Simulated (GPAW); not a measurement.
# Core-hole calculation of the Mg K edge in MgSe (P6_3mc)

Aim: the near-edge shape at the Mg K edge of MgSe (P6_3mc), and what the core hole does to it.

Program: GPAW 26.7.0. Level of theory: X-ray absorption from dipole matrix elements to empty bands, plane-wave PAW LDA. Results are calculated unless marked as measured.

### Step 1. Set-up

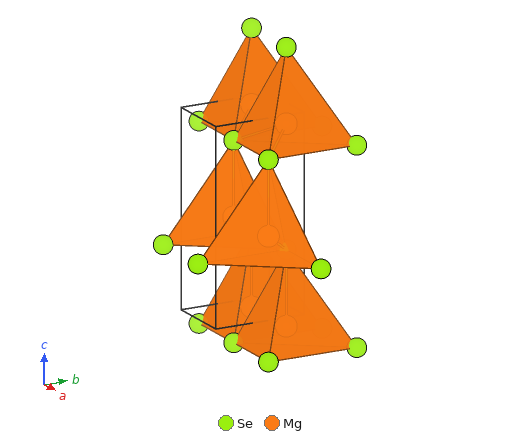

The starting structure, seen slightly off an axis (selenium green, magnesium orange). 2×1×1 cells are drawn. Some periodic images of atoms are drawn too.

### Step 2. Ground state of the crystal

The ground state comes first: it tells whether the system has a gap, which decides how the excited electron is treated.

scf.py

```python
import numpy as np
from ase import Atoms
from ase.parallel import parprint, paropen
from gpaw import GPAW, PW, FermiDirac, Mixer, MixerDif, setup_paths
from gpaw.test import gen
setup_paths.insert(0, '.')
gen('Mg', name='nch1s', xcname='LDA', corehole=(1, 0, 0), write_xml=True)
from gpaw.mpi import world
world.barrier()

atoms = Atoms('Se2Mg2',
    cell=[[4.22146721, 0, 0],
     [-2.11073361, 3.65589785, 0],
     [0, 0, 6.81671783]],
    scaled_positions=[[0.33333333, 0.66666667, 0.37668776],
     [0.66666667, 0.33333333, 0.87668776],
     [0.33333333, 0.66666667, 0.99831224],
     [0.66666667, 0.33333333, 0.49831224]],
    pbc=True)
atoms.calc = calc = GPAW(legacy_gpaw=True, mode=PW(430), xc='LDA', setups={2: 'nch1s'},
    kpts={'size': (7, 7, 4), 'gamma': True}, occupations=FermiDirac(0.05),
    charge=0, mixer=Mixer(0.1, 5, 50), maxiter=150,
    convergence={'density': 0.0001}, txt='scf.txt')
energy = atoms.get_potential_energy() + calc.get_reference_energy()
ef = calc.get_fermi_level()
out = dict(energy=energy, fermi=ef, forces=atoms.get_forces().tolist())
parprint(f'all-electron energy {energy:.4f} eV, Fermi level {ef:.4f} eV')
ev = np.array([[calc.get_eigenvalues(k, s) for k in range(len(calc.get_ibz_k_points()))] for s in range(calc.get_number_of_spins())])
out['homo'], out['lumo'], out['counts'] = ev[ev < ef].max(), ev[ev > ef].min(), sorted(set((ev < ef).sum((0, 2)).tolist()))
out['filled'] = (ev[:, 0] < ef).sum(1).tolist()
import json
with paropen('out.json', 'w') as f:
    json.dump(out, f)
```

Launch:

```
$ OMP_NUM_THREADS=1 mpirun -n 4 gpaw python scf.py
```

Numbers of over 12 decimals in the logs are rounded to 6 here.

Log:

```text
Input parameters:
  convergence: {density: 0.0001}
  kpts: {gamma: True,
         size: (7, 7, 4)}
  maxiter: 150
  mixer: {backend: pulay,
          beta: 0.1,
          method: separate,
          nmaxold: 5,
          weight: 50}
  mode: {ecut: 430.0,
         name: pw}
  occupations: {fixmagmom: False,
                name: fermi-dirac,
                width: 0.05}
  setups: {2: nch1s}

Initialize ...

[... PAW data sets ...]

Reference energy: -142888.807314  # eV

Spin-paired calculation

[... convergence settings ...]
Symmetries present (total): 1
  [... symmetry matrices ...]

196 k-points: 7 x 7 x 4 Monkhorst-Pack grid + [0.000000,0.000000,1/8]
99 k-points in the irreducible part of the Brillouin zone
       k-points in crystal coordinates                weights
   0:     0.00000000    0.00000000    0.00000000          1/196
   1:     0.00000000    0.00000000    0.25000000          2/196
   2:     0.00000000    0.00000000    0.50000000          1/196
   3:     0.00000000    0.14285714   -0.25000000          2/196
   4:     0.00000000    0.14285714    0.00000000          2/196
   5:     0.00000000    0.14285714    0.25000000          2/196
   6:     0.00000000    0.14285714    0.50000000          2/196
   7:     0.00000000    0.28571429   -0.25000000          2/196
   8:     0.00000000    0.28571429    0.00000000          2/196
   9:     0.00000000    0.28571429    0.25000000          2/196
          ...
  98:     0.42857143    0.42857143    0.50000000          2/196

Wave functions: Plane wave expansion
  Cutoff energy: 430.000 eV
  Number of coefficients (min, max): 2112, 2144
  Pulay-stress correction: 0.000000 eV/Ang^3 (de/decut=0.000000)
  Using FFTW library
  Wavefunction extrapolation:
    Improved wavefunction reuse through dual PAW basis

Occupation numbers: Fermi-Dirac:
  width: 0.0500  # eV

Eigensolver
   Davidson(niter=2)

Densities:
  Coarse grid: 21*21*35 grid
  Fine grid: 42*42*70 grid
  Total Charge: 0.000000

Density mixing:
  Method: separate
  Backend: pulay
  Linear mixing parameter: 0.1
  old densities: 5
  Width of damping distribution: 1.1
  Damping of long wavelength oscillations: 50

[... Hamiltonian set-up ...]
Number of atoms: 4
Number of atomic orbitals: 24
Number of bands in calculation: 24
Number of valence electrons: 32
Bands to converge: occupied

... initialized

Initializing position-dependent things.

Density initialized from atomic densities
Creating initial wave functions:
  24 bands from LCAO basis set

        Mg
            Se

            Mg
        Se

Atomic positions and initial magnetic moments

Positions:
   0 Se    -0.000000    2.437265    2.567774    ( 0.0000,  0.0000,  0.0000)
   1 Se     2.110734    1.218633    5.976133    ( 0.0000,  0.0000,  0.0000)
   2 Mg    -0.000000    2.437265    6.805213    ( 0.0000,  0.0000,  0.0000)
   3 Mg     2.110734    1.218633    3.396854    ( 0.0000,  0.0000,  0.0000)

Unit cell:
           periodic     x           y           z      points  spacing
  1. axis:    yes    4.221467    0.000000    0.000000    21     0.1741
  2. axis:    yes   -2.110734    3.655898    0.000000    21     0.1741
  3. axis:    yes    0.000000    0.000000    6.816718    35     0.1948

  Lengths:   4.221467   4.221467   6.816718
  Angles:   90.000000  90.000000 120.000000

Effective grid spacing dv^(1/3) = 0.1896

iter:   1   -17.604911
iter:   2   -17.386014   -1.10  -1.11
iter:   3   -16.995209   -1.23  -1.19
iter:   4   -16.993447   -2.14  -1.58
iter:   5   -16.989799c  -2.83  -1.76
iter:   6   -16.988948c  -3.43  -2.63
iter:   7   -16.989064c  -4.40  -3.07
iter:   8   -16.988808c  -4.81  -2.92
iter:   9   -16.988807c  -5.65  -3.79
iter:  10   -16.988811c  -6.03  -3.74
iter:  11   -16.988808c  -6.49  -3.88
iter:  12   -16.988808c  -6.93  -4.42c
iter:  13   -16.988808c  -7.30  -4.42c
iter:  14   -16.988808c  -7.54c -4.36c

Converged after 14 iterations.

Dipole moment: (0.000001, -0.000000, 4.129045) |e|*Ang

Energy contributions relative to reference atoms: (reference = -142888.807314)

Kinetic:        +18.927320
Potential:      -17.139485
External:        +0.000000
XC:             -18.541586
Entropy (-ST):   -0.000000
Local:           -0.235057
SIC:             +0.000000
--------------------------
Free energy:    -16.988808
Extrapolated:   -16.988808

Showing only first 2 kpts
 Kpt  Band  Eigenvalues  Occupancy
  0    14      1.74998    2.00000
  0    15      1.80960    2.00000
  0    16      4.21496    0.00000
  0    17      5.54118    0.00000

  1    14      1.68056    2.00000
  1    15      1.68056    2.00000
  1    16      5.01582    0.00000
  1    17      5.67497    0.00000

Fermi level: 2.78836

Gap: 2.405 eV
Transition (v -> c):
  (s=0, k=0, n=15, [0.00, 0.00, 0.00]) -> (s=0, k=0, n=16, [0.00, 0.00, 0.00])
No difference between direct/indirect transitions

Forces in eV/Ang:
  0 Se    0.00000   -0.00000    0.00909
  1 Se   -0.00000    0.00000    0.00874
  2 Mg   -0.00000    0.00000   -0.00771
  3 Mg    0.00000   -0.00000   -0.00760
Scalar-relativistic atomic LDA calculation for Mg (Magnesium, Z=12)
Core hole in 1s state (1s occupation: 2.0)
450 radial gridpoints.
|------------------------------------------------|
|------------------------------------------------|
[... the atom generator's iteration count ...]

Energy contributions:
-------------------------
Kinetic:     +199.421891
XC:           -15.478236
Potential:   -383.390681
-------------------------
Total:       -199.447026

state      eigenvalue         ekin         rmax
-----------------------------------------------
1s^2.0 :   -46.058148    66.987568        0.085
2s^2.0 :    -2.913890     8.631240        0.548
2p^6.0 :    -1.717103     7.802539        0.477
3s^2.0 :    -0.175717     0.684522        2.514
3p^0.0 :    -0.050476     0.349037        3.500
-----------------------------------------------
(units: Bohr and Hartree)

Generating PAW setup
Kinetic energy of the core from tauc = 134.219440
Cutoffs:
rc(s)=2.060
rc(p)=2.050
rc(d)=1.960
rc(vbar)=2.000
rc(comp)=1.950
rc(nct)=2.060

Kinetic energy of the core states: 133.975135
Charge: 0.0
Core electrons: 2.0
Valence electrons: 10.0
Pseudo-core charge: 0.000000
Shape function alpha=2.630
Pseudo-electron charge 2.915379
state    eigenvalue         norm
--------------------------------
2s(2) :    -2.913890     0.147237
3s(2) :    -0.175717     1.006311
2p(6) :    -1.717103     0.101380
3p(0) :    -0.050476     0.993759
*d    :     0.000000
--------------------------------

Diagonalizing with gridspacing h=0.050

state   all-electron     PAW
-------------------------------
2s:      -2.913890    -2.914469
2p:      -1.717103    -1.717995
*d:                    0.032132
*f:                    0.068122
-------------------------------
all-electron energy -142905.7961 eV, Fermi level 2.7884 eV
```

Run time: 24 s. Hardware: 4 MPI ranks of Arm Neoverse V2, shared host; peak memory 0.21 GiB; 95 s of CPU time.

The mesh shows a gap of 2.41 eV, so the hole is first treated in a charged cell, without the excited electron.

### Step 3. Spectrum without a core hole, Mg atom 3

Without a hole the spectrum is the empty density of states of the right symmetry on the absorber, weighted by matrix elements. It needs only the small cell and serves as the baseline. The data set with a hole of occupation 0 only carries the core orbital.

The absorber has 4 Se at 2.57 Å (tetrahedral, site symmetry 3m).

xas.py

```python
import numpy as np
from ase import Atoms
from ase.parallel import parprint, paropen
from gpaw import GPAW, PW, FermiDirac, Mixer, MixerDif, setup_paths
from gpaw.test import gen
setup_paths.insert(0, '.')
gen('Mg', name='nch1s', xcname='LDA', corehole=(1, 0, 0), write_xml=True)
from gpaw.mpi import world
world.barrier()

atoms = Atoms('Se2Mg2',
    cell=[[4.22146721, 0, 0],
     [-2.11073361, 3.65589785, 0],
     [0, 0, 6.81671783]],
    scaled_positions=[[0.33333333, 0.66666667, 0.37668776],
     [0.66666667, 0.33333333, 0.87668776],
     [0.33333333, 0.66666667, 0.99831224],
     [0.66666667, 0.33333333, 0.49831224]],
    pbc=True)
atoms.calc = calc = GPAW(legacy_gpaw=True, mode=PW(430), xc='LDA', setups={2: 'nch1s'},
    kpts={'size': (7, 7, 4), 'gamma': True}, occupations=FermiDirac(0.02),
    charge=0, mixer=Mixer(0.1, 5, 50), maxiter=150,
    convergence={'density': 0.0001}, txt='scf.txt')
energy = atoms.get_potential_energy() + calc.get_reference_energy()
ef = calc.get_fermi_level()
out = dict(energy=energy, fermi=ef, forces=atoms.get_forces().tolist())
parprint(f'all-electron energy {energy:.4f} eV, Fermi level {ef:.4f} eV')
ev = np.array([[calc.get_eigenvalues(k, s) for k in range(len(calc.get_ibz_k_points()))] for s in range(calc.get_number_of_spins())])
out['homo'], out['lumo'], out['counts'] = ev[ev < ef].max(), ev[ev > ef].min(), sorted(set((ev < ef).sum((0, 2)).tolist()))
out['filled'] = (ev[:, 0] < ef).sum(1).tolist()

from ase.units import Ha
from gpaw.xas import dipole_matrix_elements
nb = int(calc.get_number_of_electrons() / 2) + 66
top, nb = nb, nb + 8 + nb // 12
nscf = calc.fixed_density(kpts={'size': (6, 6, 4), 'gamma': True}, nbands=nb,
    convergence={'bands': top, 'eigenstates': 1e-5}, maxiter=60, txt='nscf.txt')
cell = atoms.cell.array
ops = [cell.T @ U.T @ np.linalg.inv(cell.T) for U in nscf.wfs.kd.symmetry.op_scc]
filled = [16]  # bands filled in the ground state, by spin
E = np.arange(-25, 34, 0.1)
fwhm = np.interp(E, [4, 25], [0.9, 3.5])
Y, X, zero, highest = 0, 0, 1e9, 1e9
for spin in range(nscf.get_number_of_spins()):
    wfs = nscf.wfs
    A = dipole_matrix_elements(wfs.setups[2])
    eps = np.zeros((wfs.kd.nibzkpts, nb))
    d = np.zeros((3, A.shape[1], wfs.kd.nibzkpts, nb), complex)
    for kpt in wfs.kpt_u:
        if kpt.s == spin and 2 in kpt.P_ani:
            eps[kpt.k] = kpt.eps_n * Ha
            d[:, :, kpt.k] = (kpt.weight * wfs.nspins / 2) ** 0.5 * np.inner(A, kpt.P_ani[2])
    world.sum(eps)
    world.sum(d)
    T = np.einsum('amkn,bmkn->abkn', d, d.conj()).real
    T = sum(np.einsum('ai,ijkn,bj->abkn', R, T, R) for R in ops) / len(ops)
    empty = np.ones_like(eps, bool) & (np.arange(nb) >= filled[spin])
    zero, highest = min(zero, eps[empty].min()), min(highest, eps[:, top - 1].min())
    lines = [(eps, T, empty)] if spin == 0 else lines + [(eps, T, empty)]
for eps, T, empty in lines:
    f = np.einsum('aakn->akn', T).reshape(3, -1)
    x = eps.ravel() - zero
    w = np.interp(x, E, fwhm) / 2.35482
    g = np.exp(-0.5 * ((E[:, None] - x) / w) ** 2) / (w * (2 * np.pi) ** 0.5)
    Y = Y + (f * empty.ravel()) @ g.T
    X = X + (f * ~empty.ravel()) @ g.T
out.update(E=E.round(2).tolist(), xas=Y.tolist(), xes=X.tolist(), zero=zero, valid=highest - zero, nk=len(eps), nb=nb)
for i in range(0, len(E), 10):
    parprint(f'{E[i]:7.2f}', *(f'{v:10.3e}' for v in Y[:, i]))
import json
with paropen('out.json', 'w') as f:
    json.dump(out, f)
```

Launch:

```
$ OMP_NUM_THREADS=1 mpirun -n 4 gpaw python xas.py
```

Log:

```text
Input parameters:
  convergence: {density: 0.0001}
  kpts: {gamma: True,
         size: (7, 7, 4)}
  maxiter: 150
  mixer: {backend: pulay,
          beta: 0.1,
          method: separate,
          nmaxold: 5,
          weight: 50}
  mode: {ecut: 430.0,
         name: pw}
  occupations: {fixmagmom: False,
                name: fermi-dirac,
                width: 0.02}
  setups: {2: nch1s}

Initialize ...

[...]
*d    :     0.000000
--------------------------------

Diagonalizing with gridspacing h=0.050

state   all-electron     PAW
-------------------------------
2s:      -2.913890    -2.914469
2p:      -1.717103    -1.717995
*d:                    0.032132
*f:                    0.068122
-------------------------------
all-electron energy -142905.7961 eV, Fermi level 2.4884 eV
[...]
32.00  6.982e-06  6.982e-06  6.700e-06
  33.00  6.586e-06  6.586e-06  7.546e-06
[key lines of the parts left out:]
Converged after 14 iterations.
Dipole moment: (0.000001, -0.000000, 4.129045) |e|*Ang
Free energy:    -16.988808
Fermi level: 2.48836
```

Elapsed: 75 s, on 4 MPI ranks; peak memory 0.36 GiB.

The Mg K spectrum, Mg atom 3, no core hole (energy from the lowest empty level; intensity scaled to a mean of 1 over the first 20 eV; polarised curves are means over the symmetry-equivalent atoms):

```
E (eV)  isotropic  ε ⊥ c  ε ∥ c
  -2.0       0.00   0.00   0.00
  -0.5       0.00   0.00   0.00
   1.0       0.10   0.10   0.09
   2.5       0.64   0.64   0.64
   4.0       1.05   0.99   1.16
   5.5       1.41   1.46   1.29
   7.0       1.33   1.32   1.35
   8.5       1.02   0.93   1.20
  10.0       1.10   1.09   1.11
  11.5       1.20   1.27   1.08
  13.0       1.07   1.09   1.03
  14.5       1.03   1.00   1.08
  16.0       1.00   0.93   1.14
  17.5       1.02   1.04   0.99
  19.0       0.96   1.05   0.80
  20.5       0.89   0.90   0.85
  22.0       0.85   0.83   0.90
  23.5       0.80   0.78   0.84
  25.0       0.73   0.70   0.78
  26.5       0.69   0.67   0.72
  28.0       0.72   0.72   0.70
  29.5       0.76   0.81   0.67
  31.0       0.76   0.80   0.67
```

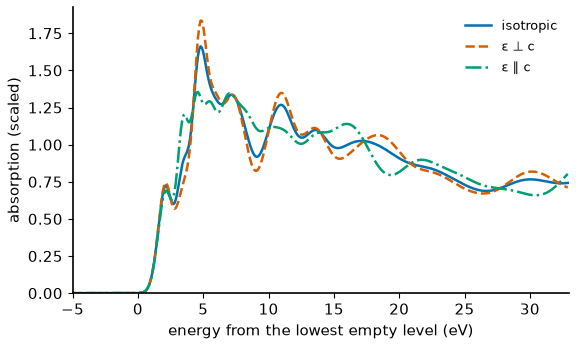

The Mg K edge, Mg atom 3, no core hole: main maxima at 4.8, 7.2 and 11.0 eV.

Main maxima below 24 eV (height): 2.1 eV (0.72), 4.8 eV (1.66), 7.2 eV (1.34), 11.0 eV (1.27), 13.6 eV (1.10) and 17.1 eV (1.03). A K edge sees empty p states on the absorber.

The same matrix elements for filled bands give the Mg K emission of Mg atom 3 (ground-state approximation; energy from the lowest empty level, largest value 1):

```
E (eV)  emission
 -24.0      0.00
 -22.5      0.00
 -21.0      0.00
 -19.5      0.00
 -18.0      0.00
 -16.5      0.00
 -15.0      0.00
 -13.5      0.20
 -12.0      0.00
 -10.5      0.00
  -9.0      0.00
  -7.5      0.00
  -6.0      0.04
  -4.5      0.38
  -3.0      0.90
  -1.5      0.00
   0.0      0.00
   1.5      0.00
   3.0      0.00
```

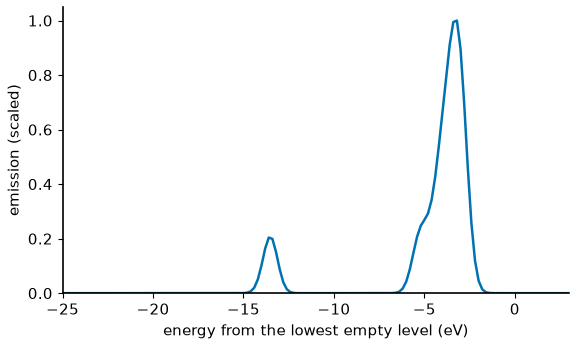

X-ray emission from the filled bands.

Emission maxima: -13.6 eV (0.20) and -3.2 eV (1.00).

### Step 4. Reference energy of the supercell

The photon energy needs a difference of total energies, so the cell and mesh of the coming hole run are first run without a hole.

Changes to scf.py since step 2:

```diff
@@ -10,13 +10,21 @@
 
-atoms = Atoms('Se2Mg2',
-    cell=[[4.22146721, 0, 0],
-     [-2.11073361, 3.65589785, 0],
-     [0, 0, 6.81671783]],
-    scaled_positions=[[0.33333333, 0.66666667, 0.37668776],
-     [0.66666667, 0.33333333, 0.87668776],
-     [0.33333333, 0.66666667, 0.99831224],
-     [0.66666667, 0.33333333, 0.49831224]],
+atoms = Atoms('Se6Mg6',
+    cell=[[6.33220082, 3.65589785, 0],
+     [6.33220082, -3.65589785, 0],
+     [-4.22146721, 0, -6.81671783]],
+    scaled_positions=[[0.20777075, 0.54110408, 0.62331224],
+     [0.54110408, 0.87443741, 0.62331224],
+     [0.87443741, 0.20777075, 0.62331224],
+     [0.04110408, 0.70777075, 0.12331224],
+     [0.37443741, 0.04110408, 0.12331224],
+     [0.70777075, 0.37443741, 0.12331224],
+     [0.00056259, 0.33389592, 0.00168776],
+     [0.33389592, 0.66722925, 0.00168776],
+     [0.66722925, 0.00056259, 0.00168776],
+     [0.16722925, 0.83389592, 0.50168776],
+     [0.50056259, 0.16722925, 0.50168776],
+     [0.83389592, 0.50056259, 0.50168776]],
     pbc=True)
-atoms.calc = calc = GPAW(legacy_gpaw=True, mode=PW(430), xc='LDA', setups={2: 'nch1s'},
-    kpts={'size': (7, 7, 4), 'gamma': True}, occupations=FermiDirac(0.05),
+atoms.calc = calc = GPAW(legacy_gpaw=True, mode=PW(430), xc='LDA', setups={6: 'nch1s'},
+    kpts={'size': (3, 3, 3), 'gamma': True}, occupations=FermiDirac(0.02),
     charge=0, mixer=Mixer(0.1, 5, 50), maxiter=150,
```

Launch:

```
$ OMP_NUM_THREADS=1 mpirun -n 4 gpaw python scf.py
```

Log:

```text
Input parameters:
  convergence: {density: 0.0001}
  kpts: {gamma: True,
         size: (3, 3, 3)}
  maxiter: 150
  mixer: {backend: pulay,
          beta: 0.1,
          method: separate,
          nmaxold: 5,
          weight: 50}
  mode: {ecut: 430.0,
         name: pw}
  occupations: {fixmagmom: False,
                name: fermi-dirac,
                width: 0.02}
  setups: {6: nch1s}

Initialize ...

[...]
2s(2) :    -2.913890     0.147237
3s(2) :    -0.175717     1.006311
2p(6) :    -1.717103     0.101380
3p(0) :    -0.050476     0.993759
*d    :     0.000000
--------------------------------

Diagonalizing with gridspacing h=0.050

state   all-electron     PAW
-------------------------------
2s:      -2.913890    -2.914469
2p:      -1.717103    -1.717995
*d:                    0.032132
*f:                    0.068122
-------------------------------
all-electron energy -428717.3865 eV, Fermi level 2.4885 eV
[key lines of the parts left out:]
Converged after 17 iterations.
Dipole moment: (-7.563877, 0.000005, 12.388829) |e|*Ang
Free energy:    -50.964547
Fermi level: 2.48848
```

Elapsed: 44 s, on 4 MPI ranks; peak memory 0.3 GiB; 2.9 min of CPU time.

Reference energy: -428717.387 eV with the cores included.

(Part 1 of 3 ends here.)

[Banner, clock and machine lines of the logs are left out without a mark of their own.]

[Logs are printed without paths, hosts, clocks, repeated set-up lines and the standing remarks that a program may print on its own settings, such as how far it seeks lower states.]

[Hosts, paths, dates, database ids (printed as entryN), source tags and the programs' standing remarks are cut or masked in the printed files.]

[Lists of maxima count a maximum above −3 eV only where it reaches 4 % of the highest in the window and stands out from its surroundings by 2 % of it (1.5 % where it reaches 55 %); shoulders and weaker maxima are passed over, and of the rest the first, up to two pre-edge ones and the few strongest are named.]
